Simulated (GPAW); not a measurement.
VInO4 (Cmcm), O K edge of atom 5, with 1 V at 1.79 Å and 2 In at 2.16 Å (distorted trigonal planar, site symmetry m). Method: GPAW, LDA + U (V 4 eV), full core hole (charged cell), 12-atom cell with 5.2 Å between holes, 4×4×3 k points, dipole transitions, Gaussian full width 0.9 eV up to 4 eV, rising linearly to 3.5 eV at 25 eV.

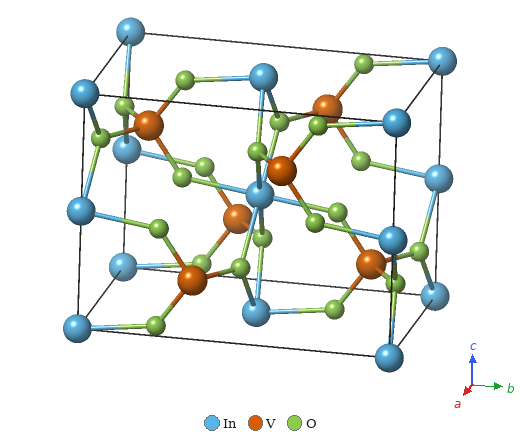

The structure (indium blue, vanadium orange, oxygen green). Some periodic images of atoms are drawn too.

```
In V O
1.0
     2.88250   -4.27100    0.00000
     2.88250    4.27100    0.00000
     0.00000    0.00000    6.59200
In V O
2 2 8
Direct
  0.00000 0.00000 0.50000
  0.00000 0.00000 0.00000
  0.36258 0.63742 0.75000
  0.63742 0.36258 0.25000
  0.26200 0.21940 0.25000
  0.73800 0.78060 0.75000
  0.21940 0.26200 0.75000
  0.78060 0.73800 0.25000
  0.74970 0.25030 0.45660
  0.25030 0.74970 0.95660
  0.25030 0.74970 0.54340
  0.74970 0.25030 0.04340
```

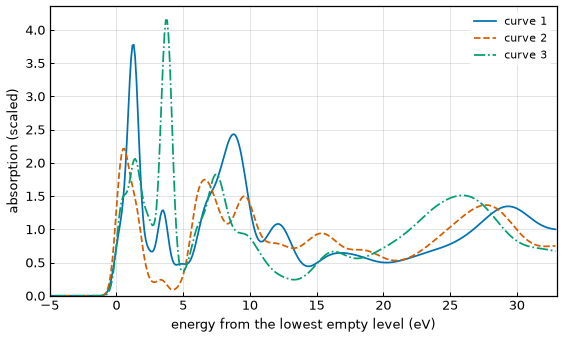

Energy from the lowest empty level; a common scale on which the isotropic spectrum has a mean of 1 over the first 20 eV.

The curves are for the electric vector along different Cartesian axes of the cell as given, averaged over the symmetry-equivalent atoms. Which is which?

Curve 1: along x, main maxima 1.3 eV (3.78), 3.5 eV (1.29) and 8.8 eV (2.43). Curve 2: along y, main maxima 0.6 eV (2.21), 6.6 eV (1.75) and 9.6 eV (1.50). Curve 3: along z, main maxima 1.4 eV (2.06), 3.7 eV (4.15) and 7.5 eV (1.83). A K edge sees empty p states; the first features are O p mixed into the empty d states of the V neighbours, and the broad ones above probably into the cations' higher empty bands. Each direction probes the empty orbitals that point along it. The hole lies in one spin channel, while the script sums the empty states of both and takes the lower zero; where the two channels are split, this blurs and shifts the curve. The crystal has 2 inequivalent O sites and not all are shown here, while a measurement adds them all.

Measured cost of the runs behind these results (GPAW, LDA+U, spin-polarised, VInO4, 12 atoms, cutoff 500 eV), all on 4 MPI ranks of Arm Neoverse V2, shared host:

| run | k-mesh | spectrum's k-mesh | empty bands | core hole | wall time |
| --- | --- | --- | --- | --- | --- |
| SCF | 3×3×2 | – | – | – | 56 s |
| core-level spectrum | 3×3×3 | 4×4×3 | 109 | FCH | 3.7 min |

[Banner, clock and machine lines of the logs are left out without a mark of their own.]

[Logs are printed without paths, hosts, clocks, repeated set-up lines and the standing remarks that a program may print on its own settings, such as how far it seeks lower states.]

[Hosts, paths, dates, database ids (printed as entryN), source tags and the programs' standing remarks are cut or masked in the printed files.]

[Lists of maxima count a maximum above −3 eV only where it reaches 4 % of the highest in the window and stands out from its surroundings by 2 % of it (1.5 % where it reaches 55 %); shoulders and weaker maxima are passed over, and of the rest the first, up to two pre-edge ones and the few strongest are named.]
